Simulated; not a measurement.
**Single-point calculation of ScSi2**

ScSi2 (slab, 12 atoms in the cell), computed with DFT PBE, scalar-relativistic, plane waves, PAW, no spin polarisation.

The structure derives from an entry of the Crystallography Open Database. It belongs to a series of runs on one base structure; here: clean surface. Figures and captions count atoms from 1; the log counts them from 0 in places.

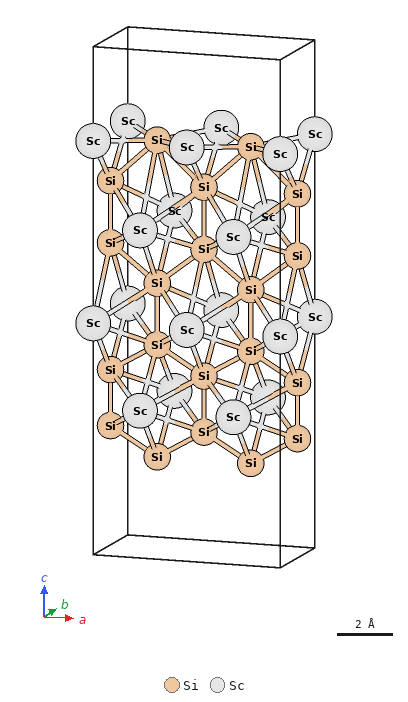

Figure 1. The structure (ball-and-stick view of the 2 × 1 repeat of the cell, with the vacuum cut short, seen slightly off an axis).

The input
```yaml
crystal:
  lattice:
    - [3.65999871, 0.0, 0.0]
    - [0.0, 3.87, 0.0]
    - [0.0, 0.0, 31.6220569964]
  atoms:
    - { symbol: Si, position: [0.5, 0.5, 0.3162349622] }
    - { symbol: Si, position: [0.0, 0.5, 0.3496467873] }
    - { symbol: Sc, position: [0.5, 0.0, 0.3830586123] }
    - { symbol: Si, position: [0.0, 0.5, 0.4164704374] }
    - { symbol: Si, position: [0.5, 0.5, 0.4498822624] }
    - { symbol: Sc, position: [0.0, 0.0, 0.4832940875] }
    - { symbol: Si, position: [0.5, 0.5, 0.5233068813] }
    - { symbol: Si, position: [0.0, 0.5, 0.5675990774] }
    - { symbol: Sc, position: [0.5, 0.0, 0.5981274809] }
    - { symbol: Si, position: [0.0, 0.5, 0.6416976225] }
    - { symbol: Si, position: [0.5, 0.5, 0.6940111106] }
    - { symbol: Sc, position: [0.0, 0.0, 0.7009445335] }
basis:
  ecutwfc: 420.0
  fft_grid_basis: typed
kpoints:
  mp_grid: { grid: [16, 15, 1] }
hamiltonian:
  xc: pbe
  pseudopotentials: { kind: paw }
scf:
  occupations: { method: gaussian, width: 0.1 }
output:
  forces: true
  eigenvalues: true
  band_densities:
    - { e_range: [-2.0, -1.0] }
    - { e_range: [-1.0, -0.5] }
    - { e_range: [-0.5, -0.25] }
    - { e_range: [-0.25, 0.0] }
    - { e_range: [0.0, 0.25] }
    - { e_range: [0.25, 0.5] }
    - { e_range: [0.5, 1.0] }
    - { e_range: [1.0, 1.5] }
  band_residual_tolerance: 1.0e-05
  write_potential: true
  elf: true
  write_density: true
  volumetric_format: npy
efield:
  axis: 3
  dipole_correction: true
  ramp_width: 0.04
checkpoint:
  read: start.run
  write: ck
  compress: false
  write_wavefunctions: false
  write_every: 100000
```

Run as:
```bash
dft run input.yaml --threads 1 --pin off --max-ram 2211MiB --backend cpu --events-out ev --progress --plain --runs-dir out
```

Output
```
Engine: dft, aarch64-unknown-linux-gnu
Pseudopotentials: kind: paw
Pseudopotential: Si, paw, valence charge 4, recommended cutoff 420 eV (normal), Si.paw
Pseudopotential: Sc, paw, valence charge 11, recommended cutoff 420 eV (normal), Sc.paw
Functional definition: PBE
  parameter kappa = 0.804
  parameter beta = 0.06672455060314922
  exchange = pbe_x(kappa = kappa, mu = beta*pi^2/3)
  correlation = pbe_c(beta = beta)
Crystal: 12 atoms, lattice volume = 447.901 Å³
Basis set: ecut = 420 eV, 8769 PW (Γ), exchange–correlation on 50×54×432 points (8 copies of the dense FFT grid, shifted against one another)
Bands: 50, of which v1, the nominal top of the filled ones, is band 38 counted from 1 (37 counted from 0)
Symmetry: 4 space group operations
Space group: Pmm2 (ITA 25), of the structure as read, at distance tolerance 7.7e-5 Å
k-points: 72 of 240
Non-local potential: Si, projectors of the file, l = 0: 2, l = 1: 2, l = 2: 2
Non-local potential: Sc, projectors of the file, l = 0: 3, l = 1: 2, l = 2: 3, l = 3: 1
PAW form: soft (Blöchl's): semilocal exchange-correlation on the pseudo side does not see the compensation charge
PAW one-centre angular grid: Si, 110 points (default); XC on 64 Gauss nodes
PAW one-centre angular grid: Sc, 590 points (default); XC on 64 Gauss nodes
Initial density: read from a saved state, or passed on in memory by an earlier SCF of this step, an earlier step, the calling program or the single point that the run made first
Stability of the state it starts from, as read at its close in the unpolarized treatment: not read negative (Ritz values of 1 − χ₀K, real part plus size of imaginary part, from 1.2 to 3.1, by its mixing steps under the symmetry group of the SCF that read it)
Initial wavefunctions: pseudopotential atomic-orbital guess
Functional: x = pbe(κ = 0.804, μ = 0.2195149727645171), c = pbe(β = 0.06672455060314922)
iter 1 solved again at ethr=4.81e-5 eV; its pass at ethr=3.10e-3 eV (dr2=3.66e-2 eV) is discarded
SCF iter   1: F=—  HF=-13631.340433 eV  |F-HF|=—  |Δ(HF+E_count)|=         —  Δρ=5.82e-4  dr2=2.18e-2  ethr=4.81e-5  p=0.149 e·Å  D=6.02e-2 V/Å  ΔV_dip=-1.90 eV  dr2_dipole=3.20e-3  V_vac-E_F(+/−)=3.27/5.17 eV  ⟨swp⟩=2.9  Hψ=25876  notcnv=0
efield: sawtooth ramp at fractional position 0.9800 (handed on by an earlier solve), width 0.0400; the density the first Hamiltonian is built on has a dipole p = 0.149 e·Å; the dipole correction subtracts the counter field D = 6.02e-2 V/Å, which shifts the + side's vacuum level by -1.90 eV against the − side's; the planar-averaged density in the ramp window peaks in size at 1.6e-7 e/Å³
preconditioner: auto → LDOS  [metal: Δε(μ)=0.003 eV  Ē_g=6.343 eV  σ=0.100 eV  W_gap=0.02  n_scr=68 (ndim 8)  ℏωp=11.6 eV  f_vac=0.497  D(μ)=7.53/eV (n_scr^D=36)  β→1.0]
SCF iter   2: F=—  HF=-13631.339547 eV  |F-HF|=—  |Δ(HF+E_count)|=   8.86e-4  Δρ=1.55e-4  dr2=3.77e-4  ethr=2.87e-5  p=0.150 e·Å  D=6.05e-2 V/Å  ΔV_dip=-1.91 eV  dr2_dipole=1.76e-6  V_vac-E_F(+/−)=3.26/5.18 eV  ⟨swp⟩=1.1  Hψ=3609  notcnv=0
SCF iter   3: F=—  HF=-13631.339673 eV  |F-HF|=—  |Δ(HF+E_count)|=   1.27e-4  Δρ=6.26e-5  dr2=3.81e-5  ethr=4.96e-7  p=0.150 e·Å  D=6.06e-2 V/Å  ΔV_dip=-1.92 eV  dr2_dipole=2.48e-6  V_vac-E_F(+/−)=3.26/5.18 eV  ⟨swp⟩=3.0  Hψ=6279  notcnv=0
SCF iter   4: F=—  HF=-13631.339438 eV  |F-HF|=—  |Δ(HF+E_count)|=   2.35e-4  Δρ=1.71e-5  dr2=5.43e-6  ethr=5.01e-8  p=0.150 e·Å  D=6.06e-2 V/Å  ΔV_dip=-1.92 eV  dr2_dipole=6.40e-7  V_vac-E_F(+/−)=3.26/5.17 eV  ⟨swp⟩=2.6  Hψ=6208  notcnv=0
SCF iter   5: F=—  HF=-13631.339438 eV  |F-HF|=—  |Δ(HF+E_count)|=   2.39e-7  Δρ=7.45e-6  dr2=5.78e-7  ethr=7.15e-9  p=0.150 e·Å  D=6.07e-2 V/Å  ΔV_dip=-1.92 eV  dr2_dipole=1.28e-7  V_vac-E_F(+/−)=3.26/5.17 eV  ⟨swp⟩=2.3  Hψ=5745  notcnv=0
SCF iter   6: F=-13631.339438 eV  HF=-13631.339438 eV  |F-HF|=2.47e-8  |Δ(HF+E_count)|=   8.72e-8  Δρ=2.12e-6  dr2=6.80e-8  ethr=1.32e-10  p=0.150 e·Å  D=6.07e-2 V/Å  ΔV_dip=-1.92 eV  dr2_dipole=8.61e-9  V_vac-E_F(+/−)=3.26/5.17 eV  ⟨swp⟩=31.2  Hψ=39993  notcnv=0
SCF 1 converged in 6 iterations: F = -13631.339438 eV  dr2 = 6.80e-8
  greatest PAW one-centre occupation: 0.998 electrons in one spin orbital (limit 2), on the Sc atom at site 2 (counted from 0), in its partial waves of l = 0
```

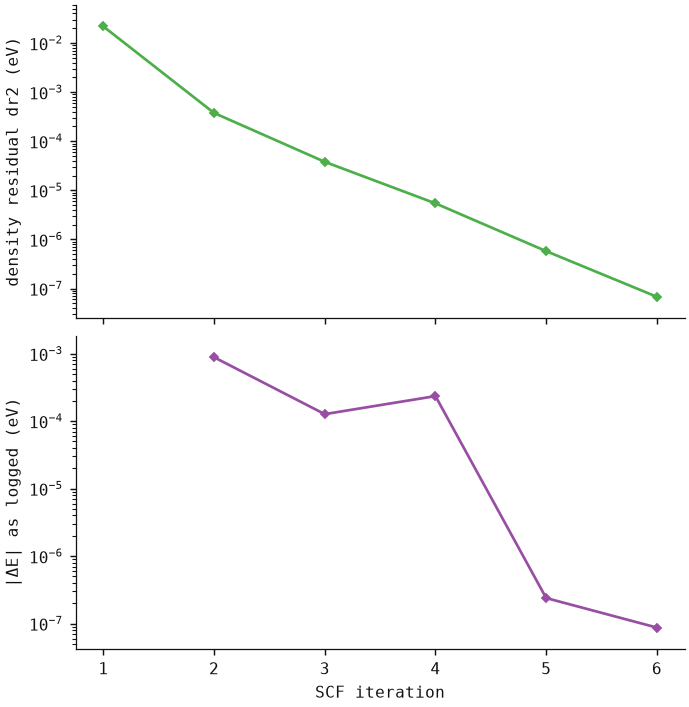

Figure 2. Convergence of the self-consistent field: density residual dr2 and size of the energy change against the SCF iteration. The residual falls at every step.

```
NSCF: frozen V_eff on 9 k-points
efield: sawtooth ramp at fractional position 0.9800 (kept from the solve that this one continues, or follows in the run), width 0.0400; the density the first Hamiltonian is built on has a dipole p = 0.150 e·Å; the dipole correction subtracts the counter field D = 6.07e-2 V/Å, which shifts the + side's vacuum level by -1.92 eV against the − side's; the planar-averaged density in the ramp window peaks in size at 1.7e-7 e/Å³
WARN: The output density's exchange-correlation potential varies sharply where the density is thin. Do not read a vacuum level from v_tot or v_xc, or from such a field of the output density. On a cell that repeats whose density bears no net charge and no dipole along the vacuum's axis use v_es (v_loc + v_h of the components); under efield.dipole_correction with no amplitude use v_es + v_field, which holds any external_charges[].barrier, or the levels of the report's work_function block, which leave it out; under a non-zero efield.amplitude the vacuum is tilted and has no level; on a cell that repeats and bears such a dipole with no correction it is tilted too, and efield.dipole_correction with no amplitude gives each side of its ramp a level where efield: is served; in a cell that repeats whose density bears a net charge (total_charge, or a fill off its count) it is curved and has none; of a slab under crystal.periodic whose density bears no net charge use v_es, which has a level on each side, short of where the two are joined; of another it falls or rises all the way out and has none; of a slab beside external_charges read slab_vacuum_level instead, which it has where they leave it neutral. The grid or the basis barely resolves most such structure, and the values can differ between equally converged runs; as a rule a tighter scf.convergence.dr2_threshold does not remove it. Where the density itself ripples (under the LDA too) a higher basis.ecutwfc lessens it. The files hold the spikes' plane waves up to the density's cutoff. Files: v_tot_of_output_density and the like, and their columns of v_z.tsv (output.write_potential); v_xc_of_output_density and the like, and their columns of v_comp_z.tsv (output.write_potential_components). Measured: with its Gaussian average of σ = 0.25 Å subtracted twice, the exchange-correlation potential is over 0.1 eV at 1 of the grid points where the equally averaged density (valence and model cores) is under 1e-3 e/Å³, and 0.122 eV at the most among them, at an averaged density of 9.3e-4 e/Å³. The input density's (outcome.potential() and, of a run that writes arrays, v_tot and v_xc) is over 0.1 eV, so measured, at 1 points of its own thin density, 0.122 eV at the most. See output.write_potential in the manual, Limitations
SCF converged after 6 iterations
Free energy (F): -13631.339438 eV
Harris-Foulkes:  -13631.339438 eV  (|F-HF|=2.47e-8)
Internal energy: -13631.301416 eV  (E = F + TS)
E sigma→0 (E₀):  -13631.320427 eV
Entropy (-TS):   -0.038022 eV (-3.168 meV/atom)
Fermi energy:    2.492917 eV
Dipole field:    D = 0.060759 V/Å  (p = 0.150394 e·Å, saw-weighted, corrected)
Work function:   Φ+ = 3.2536 eV   Φ− = 5.1750 eV
Levels:          The Fermi level and band energies are counted from a zero that moves with the ramp; work functions are not
--- Per-component energies (eV) ---
  E_band       = -1095.666104
  E_kinetic    = 1394.365556
  E_local      = -65721.397689  (includes V_loc(G=0)·N_el)
  E_nonlocal   = 544.296219
  E_hartree    = 32042.218075
  E_xc         = -871.923081
  E_vxc        = -907.879641  (∫ρ·V_xc dr)
  E_paw        = -7925.913586  (= ΣΔE_a)
  E_vpaw       = -486.309928  (= ΣTr[D̂ρ^β])
  E_aug_tail   = 0.000088  (compensation charges beyond the density's cutoff)
  E_efield     = 0.004569  (sawtooth field / dipole correction)
  E_vefield    = -3.170775  (∫n·V_field dr)
  E_ewald      = 26907.048432
  E_smearing   = -0.038022  (= −TS)
  E_closure    = 0.000000  (closes the sum)
  Σ components = -13631.339438   (vs F -13631.339438, Δ=0.00e0)
--- Forces (eV/Å), atoms counted from 1 ---
  atom   1  Si     0.00000000     0.00000000    -3.19466790
  atom   2  Si     0.00000000     0.00000000    -0.86514559
  atom   3  Sc     0.00000000     0.00000000     0.59077147
  atom   4  Si     0.00000000     0.00000000     0.14768051
  atom   5  Si     0.00000000     0.00000000     2.48118183
  atom   6  Sc     0.00000000     0.00000000     0.81231650
  atom   7  Si     0.00000000     0.00000000    -0.00863360
  atom   8  Si     0.00000000     0.00000000     0.04532437
  atom   9  Sc     0.00000000     0.00000000     0.01714881
  atom  10  Si     0.00000000     0.00000000     0.00301531
  atom  11  Si     0.00000000     0.00000000    -0.00534693
  atom  12  Sc     0.00000000     0.00000000    -0.02362288
  max |Σ_I F_I| component: 2.19e-5 eV/Å
--- Band table (eV; the first three rows and the last of 72) ---
  k-point 0: bands = ["-47.2225", "-47.1668", "-46.8960", "-46.8473", "-25.9150", "-25.8579", "-25.8398", "-25.8292", "-25.8152", "-25.7807", "-25.6643", "-25.6123", "-25.5566", "-25.5284", "-25.4716", "-25.4238", "-10.5712", "-9.3773", "-8.5867", "-7.9467", "-5.9531", "-4.5815", "-2.8447", "-1.5153", "-1.1199", "-0.7958", "-0.2237", "-0.0133", "0.2058", "0.3824", "0.5930", "0.7422", "0.8925", "0.9894", "1.3255", "1.3919", "1.5581", "2.3947", "3.3050", "3.5961", "3.6975", "3.7313", "3.9336", "4.1089", "4.1295", "4.1563", "4.1660", "4.2221", "4.2326", "4.4778"]
  k-point 1: bands = ["-47.2224", "-47.1666", "-46.8958", "-46.8472", "-25.9147", "-25.8576", "-25.8420", "-25.8317", "-25.8150", "-25.7805", "-25.6641", "-25.6152", "-25.5562", "-25.5282", "-25.4744", "-25.4236", "-10.5427", "-9.3497", "-8.5649", "-7.9272", "-5.9236", "-4.5564", "-2.8261", "-1.5242", "-1.1054", "-1.0457", "-0.2227", "-0.1060", "-0.0124", "0.2555", "0.4855", "0.5656", "0.9636", "1.0854", "1.4041", "1.5360", "1.7264", "2.4201", "3.3117", "3.3986", "3.6329", "3.7678", "3.8032", "3.8451", "3.9278", "3.9597", "4.0709", "4.2687", "4.4773", "4.4869"]
  k-point 2: bands = ["-47.2221", "-47.1663", "-46.8955", "-46.8469", "-25.9139", "-25.8567", "-25.8485", "-25.8386", "-25.8144", "-25.7799", "-25.6633", "-25.6231", "-25.5551", "-25.5274", "-25.4821", "-25.4230", "-10.4599", "-9.2696", "-8.5027", "-7.8700", "-5.8372", "-4.4826", "-2.7731", "-1.6097", "-1.5506", "-1.0739", "-0.6986", "-0.2228", "-0.1165", "-0.0072", "0.0811", "0.6245", "0.8948", "1.2095", "1.4384", "1.7190", "2.1723", "2.4895", "2.9658", "3.2511", "3.3814", "3.5493", "3.5569", "3.7192", "3.7785", "3.9646", "3.9746", "4.3408", "4.5351", "4.7113"]
  k-point 71: bands = ["-47.2152", "-47.1592", "-46.8880", "-46.8395", "-25.8980", "-25.8874", "-25.8772", "-25.8710", "-25.8539", "-25.8415", "-25.6594", "-25.6521", "-25.6025", "-25.5409", "-25.5182", "-25.4983", "-8.0768", "-7.6592", "-6.8833", "-5.7791", "-5.4506", "-5.4221", "-5.2786", "-4.7580", "-2.6955", "-2.3149", "-1.9506", "-1.6883", "-1.6036", "-1.0455", "-0.6456", "-0.4249", "-0.2019", "0.0995", "0.1536", "0.8791", "1.1921", "1.8634", "2.7230", "2.8652", "3.0310", "4.1598", "4.3401", "4.4788", "4.4834", "4.6775", "4.8046", "4.8135", "4.9111", "4.9649"]
--- Band densities, each state counted as filled ---
  window                                       electrons  max residual (eV)  cut levels
  e_range: [-2, -1]                             5.716667             3.5e-9           0
  e_range: [-1, -0.5]                           2.033333             3.5e-9           0
  e_range: [-0.5, -0.25]                        1.608333             3.3e-9           0
  e_range: [-0.25, 0]                           1.675000             5.8e-9           0
  e_range: [0, 0.25]                            1.316667             4.8e-6           0
  e_range: [0.25, 0.5]                          1.558333             3.5e-6           0
  e_range: [0.5, 1]                             3.316667             3.5e-6           0
  e_range: [1, 1.5]                             3.491667             3.5e-6           0
```

File band_densities.tsv
```
# window	n_electrons	max_residual_ev	n_cut_levels
# fermi_ev = 2.492917
# range_zeros_ev = 2.492917
# range_zeros_ev: from where a range's energies are measured, in spin up and in spin down where the run solves two channels
e_range_-2_-1	5.716667	3.477e-9	0
e_range_-1_-0.5	2.033333	3.502e-9	0
e_range_-0.5_-0.25	1.608333	3.286e-9	0
e_range_-0.25_0	1.675000	5.807e-9	0
e_range_0_0.25	1.316667	4.838e-6	0
e_range_0.25_0.5	1.558333	3.495e-6	0
e_range_0.5_1	3.316667	3.518e-6	0
e_range_1_1.5	3.491667	3.464e-6	0
```

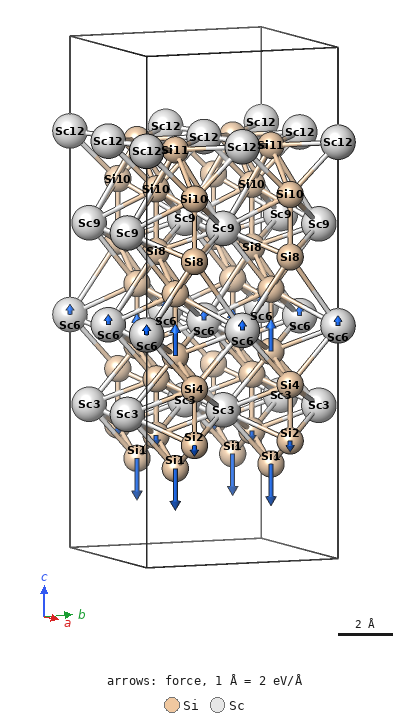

Figure 3. Forces on the atoms as blue arrows (ball-and-stick view of the 2 × 2 repeat of the cell, with the vacuum cut short, seen slightly off an axis; atoms are numbered from 1 in the order of the input); the smallest are left out. The largest act on Si1 (3.19 eV/Å); Si5 (2.48 eV/Å). The geometry is not a stationary point of this energy.

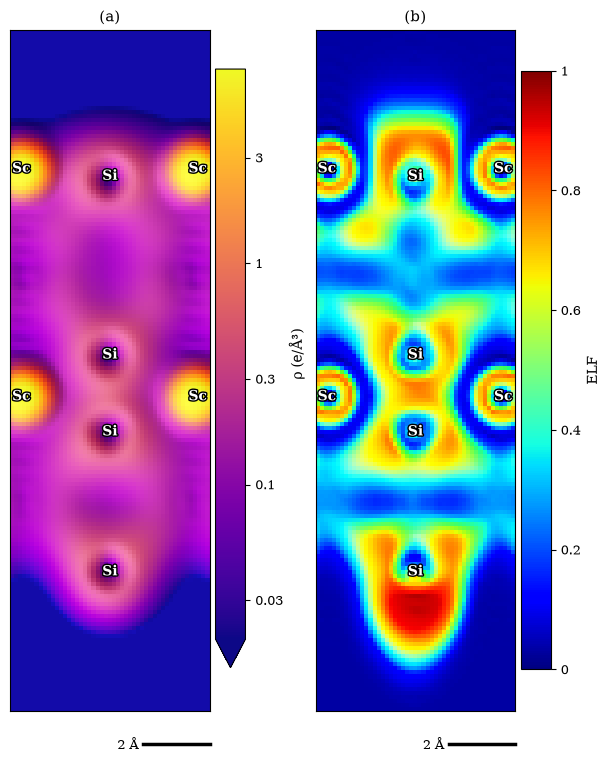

Figure 4. (a) valence electron density; (b) electron localisation function on the (11̄0) plane of the calculation cell, a cut from vacuum to vacuum. The section cuts through Si and Sc sites. Sc–Si (2.67 Å): ρ is about 0.28 e/Å³ halfway; the ELF is about 0.40 at the midpoint (a polar contact without a shared pair, in a metal). Sc–Si (2.95 Å): the density is about 0.18 e/Å³ at the midpoint; the ELF is about 0.35 at the midpoint; a polar contact without a shared pair, in a metal. The density dies away to nearly zero in the vacuum. The strong features right at Sc lie inside the PAW spheres (semicore, d or f shells) and say nothing about bonding. The fields are those of the smooth PAW valence density.

Results in brief

| quantity | value |
| --- | --- |
| outcome | converged |
| electrons treated | 76 |
| free energy | −13631.3394 eV |
| work function, top face | 3.25 eV |
| work function, bottom face | 5.17 eV |
| Fermi energy | 2.493 eV |
| gap on the k-point mesh | none (metallic) |
| work function (upper face) | 3.25 eV |
| largest force (length of the vector) | 3.195 eV/Å |
| hardware | 1 thread of Arm Neoverse N1, 98 GiB of memory available, shared host |
| wall time | 9.3 min |
| peak memory | 1.3 GiB |

Notes

The program warns: the exchange-correlation potential is rough where the density is thin.
